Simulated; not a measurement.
# Counting the atoms in a cell of HfNBr

HfNBr (space group Pmmn, No. 59), with a = 3.568 Å, b = 4.110 Å and c = 8.982 Å. The picture shows the structure after relaxing cell and atoms with r²SCAN.

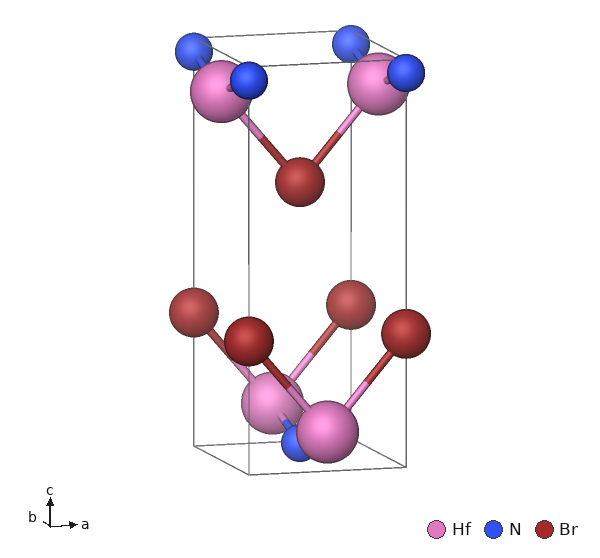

The picture shows more atoms than one cell owns: a corner is shared by eight cells, an edge by four and a face by two. That gives:

| element | place | drawn | share of each | atoms |
| --- | --- | --- | --- | --- |
| Hf | on a face | 4 | 1/2 | 2 |
| N | on an edge | 4 | 1/4 | 1 |
| N | inside | 1 | 1 | 1 |
| Br | on an edge | 4 | 1/4 | 1 |
| Br | inside | 1 | 1 | 1 |

So the cell holds 2 Hf, 2 N and 2 Br, which is two formula units of HfNBr.

Its volume is 131.72 Å³ and the atoms in it weigh 544.80 u, so the density is 544.80 × 1.6605 / 131.72 = 6.87 g/cm³.

The run says nothing on whether this crystal structure is the stable one.

Measured cost: 2.8 min on 1 thread of Arm Neoverse V1, shared host (cell relaxation, r2SCAN, HfBrN, 6 atoms, k-mesh 8×7×3, cutoff 500 eV).
